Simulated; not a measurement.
**WNH (triplet): correlated methods under varied settings at a displaced geometry (v2)**

Aim: run WNH (triplet) at one geometry under a spread of methods and options, and see what each costs and gives.

Method: the settings change from run to run; program: unnamed code, Gaussian basis.

22 further runs of the same task are left out: 1 for a known fault of the program, 8 that didn't finish, 13 set aside as unsound or not needed. Runs told in other sessions of the task aren't counted.

## Step 1: What is computed

The geometry is a PBE0/def2-TZVP stationary point (not a proven minimum) with its atoms shifted at random (size 0.100 Å). No spin-orbit coupling is included. Elements past krypton take def2 core potentials.

3 atoms, charge 0, spin multiplicity 3.

Atoms are counted from 1 here; the program's logs count them from 0.

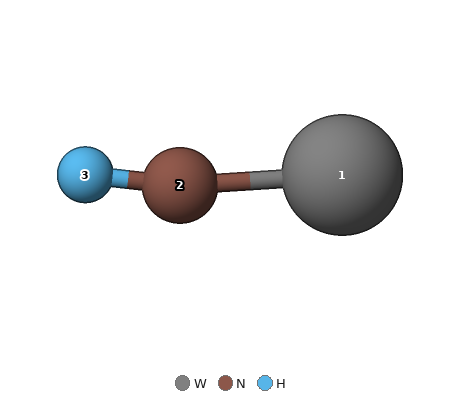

The structure; tungsten grey, nitrogen brown, hydrogen blue; atoms are numbered from 1 in the order of the file.

## Step 2: MP2 on UHF/def2-SVP

in.yaml reads:

```yaml
crystal:
  periodic: [false, false, false]
  atoms:
    - {symbol: W, position_ang: [0.084376, 0.005225, -1.469302]}
    - {symbol: N, position_ang: [-0.080498, 0.013599, 0.234691]}
    - {symbol: H, position_ang: [-0.003878, -0.018825, 1.234611]}
basis:
  gaussian: {orbitals: def2-SVP}
magnetization: {spin_polarized: true, initial_magnetization: 2}
correlation: {method: mp2, electrons: valence}
accuracy: high
```

On the command line:

```
dft run in.yaml --threads 1 --pin off --events-out ev --progress --plain --max-ram 2393MiB
```

The log of the run:

```text
Functional definition: HF
  name "HF"
  cite "Fock, Z. Phys. 61, 126 (1930) doi:10.1007/BF01340294"
  parent pbe
  exchange = exact_x
  correlation = 0
1035 factors; integrals over basis functions are off by at most 3.5e-9 eV
mean field evaluation 1: about -3296.2549 eV, gradient 2.8e1 eV
mean field evaluation 2: about -3296.3548 eV, gradient 2.8e1 eV
mean field evaluation 4: about -3299.9871 eV, gradient 3.2e0 eV
mean field evaluation 8: about -3300.5842 eV, gradient 1.1e0 eV
mean field evaluation 16: about -3300.6884 eV, gradient 8.2e-2 eV
mean field evaluation 32: about -3137.4658 eV, gradient 4.4e2 eV
mean field evaluation 64: about -3300.6889 eV, gradient 2.3e-6 eV
mean field evaluation 96: about -3289.9127 eV, gradient 4.6e0 eV
mean field evaluation 128: about -3298.2456 eV, gradient 1.7e0 eV
mean field evaluation 160: about -3300.6889 eV, gradient 5.5e-7 eV
mean field evaluation 192: about -3300.5987 eV, gradient 2.5e0 eV
mean field evaluation 224: about -3300.6285 eV, gradient 1.2e0 eV
mean field -3300.68894974 eV, -121.2980816156 hartree, gradient 2.2e-8 eV, S^2 2.852269; 16 other end points of the search recorded, 0 dependent functions left out
1 core orbitals not correlated: weight in the atoms' cores, before any rotation towards them, 1.000 or more for the frozen orbitals, at most 0.000 for the correlated occupied ones
reference -3300.68894974 eV, -121.2980816156 hartree; 11, 9 occupied and 39, 41 virtual orbitals, 1035 factors
second order -11.28064524 eV of doubles, -0.00000000 eV of singles
Total energy: -3311.96959498 eV, -121.7126376818 hartree
```

Wall time 3.1 s (1 thread of Arm Neoverse V1, shared host).

From the report: ⟨S²⟩ of the determinant 2.852 (pure triplet: 2.00). The determinant of MP2 (⟨S²⟩ 2.85) is far from a pure spin state, so its energy mixes those of several spin states; that is harmless only where they are near-degenerate.

## Step 3: CISD/def2-SVP

in.yaml: that of step 2 with these lines changed.

```diff
@@ -8,4 +8,5 @@
   gaussian: {orbitals: def2-SVP}
-magnetization: {spin_polarized: true, initial_magnetization: 2}
-correlation: {method: mp2, electrons: valence}
+magnetization: {spin_polarized: false, initial_magnetization: 2}
+correlation: {active_space: {ras: {orbitals: [5, 2, 39], electrons: 12, max_holes: 2, max_particles: 2}, fixed_orbitals: true}}
 accuracy: high
+output: {forces: true}
```

Same command.

The log of the run (excerpt; [...] marks lines left out):

```text
Functional definition: HF
  name "HF"
  cite "Fock, Z. Phys. 61, 126 (1930) doi:10.1007/BF01340294"
  parent pbe
[...]
1035 factors; integrals over basis functions are off by at most 3.5e-9 eV
[...]
mean field -3299.92818709 eV, -121.2701241040 hartree, gradient 3.2e-8 eV, S^2 2.000000; 17 other end points of the search recorded, 0 dependent functions left out
reference -3299.92818709 eV, -121.2701241040 hartree; 12, 10 occupied and 39, 41 virtual orbitals, 1035 factors
state -3307.91506585 eV, -121.5636364846 hartree
[...]
Total energy: -3307.91506585 eV, -121.5636364846 hartree
Atom 0 at     0.084376     0.005225    -1.469302 Å, force    -0.189985     0.026561     0.901501 eV/Å
Atom 1 at    -0.080498     0.013599     0.234691 Å, force     0.337172    -0.052457    -1.265926 eV/Å
Atom 2 at    -0.003878    -0.018825     1.234611 Å, force    -0.147188     0.025896     0.364425 eV/Å
Dipole moment:     0.056070    -0.011500    -0.036175 e Å
```

Wall time 20 s (1 thread of Arm Neoverse V1, shared host).

From the report: 167,828 determinants.

## Step 4: CCSD(T) on ROHF/def2-SVP

in.yaml: that of step 3 with these lines changed.

```diff
@@ -9,4 +9,2 @@
 magnetization: {spin_polarized: false, initial_magnetization: 2}
-correlation: {active_space: {ras: {orbitals: [5, 2, 39], electrons: 12, max_holes: 2, max_particles: 2}, fixed_orbitals: true}}
-accuracy: high
-output: {forces: true}
+correlation: {method: ccsd_t, electrons: valence}
```

Launched as before.

The log of the run (excerpt; [...] marks lines left out):

```text
Functional definition: HF
  name "HF"
  cite "Fock, Z. Phys. 61, 126 (1930) doi:10.1007/BF01340294"
  parent pbe
[...]
512 factors; integrals over basis functions are off by at most 9.4e-4 eV
[...]
mean field -3299.92809681 eV, -121.2701207861 hartree, gradient 2.7e-6 eV, S^2 2.000000; 24 other end points of the search recorded, 0 dependent functions left out
[...]
determinant -3299.92809681 eV, -121.2701207861 hartree, with singles and doubles -3312.28221496 eV, -121.7241262543 hartree
determinant -3298.70371763 eV, -121.2251256810 hartree, with singles and doubles -3310.60604041 eV, -121.6625279756 hartree
determinant -3298.59819211 eV, -121.2212476898 hartree, with singles and doubles -3310.62440435 eV, -121.6632028382 hartree
determinant -3298.54203260 eV, -121.2191838659 hartree, with singles and doubles -3310.61772561 eV, -121.6629573989 hartree
[...]
determinant -3297.93364397 eV, -121.1968259963 hartree, with singles and doubles -3309.48384693 eV, -121.6212881258 hartree
determinant -3297.79156643 eV, -121.1916047429 hartree, with singles and doubles -3309.37388000 eV, -121.6172469160 hartree
determinant -3296.53738412 eV, -121.1455143932 hartree, with singles and doubles -3308.15530075 eV, -121.5724649545 hartree
unrestricted determinant -3300.68886501 eV, -121.2980785019 hartree, S^2 2.8523
1 core orbitals not correlated: weight in the atoms' cores, before any rotation towards them, 1.000 or more for the frozen orbitals, at most 0.000 for the correlated occupied ones
reference -3299.92809681 eV, -121.2701207861 hartree; 11, 9 occupied and 39, 41 virtual orbitals, 512 factors
second order -12.62895482 eV of doubles, -0.10268213 eV of singles
cycle   1  -12.35605797 eV  change   -1.9e-3 eV  update   4.8e-3
[...]
cycle  12  -12.35879604 eV  change    1.2e-5 eV  update   7.6e-6
perturbative correction -0.67402653 eV, -0.0247700182 hartree
Total energy: -3312.96091938 eV, -121.7490681818 hartree
```

Wall time 26 s (1 thread of Arm Neoverse V1, shared host).

From the report: correlation -13.0328 eV; T1 0.044; largest double amplitude 0.08.

## Step 5: The runs in one table

| level | correlated | functions | energy (eV) | time |
| --- | --- | --- | --- | --- |
| MP2 on UHF/def2-SVP | valence | 51 | -3311.9696 | 3.1 s |
| CISD/def2-SVP | outside noble gas | 51 | -3307.9151 | 20 s |
| CCSD(T) on ROHF/def2-SVP | valence | 51 | -3312.9609 | 26 s |

## Step 6: What came out

| quantity | value |
| --- | --- |
| runs | 3 |
| quickest | MP2 on UHF/def2-SVP, 3.1 s |
| slowest | CCSD(T) on ROHF/def2-SVP, 26 s |

In words: Total energies in different bases, with other cores or another treatment of relativity can't be set against each other. CCSD(T) on ROHF/def2-SVP took 8 times as long as MP2 on UHF/def2-SVP; the jobs differ in more than the method.
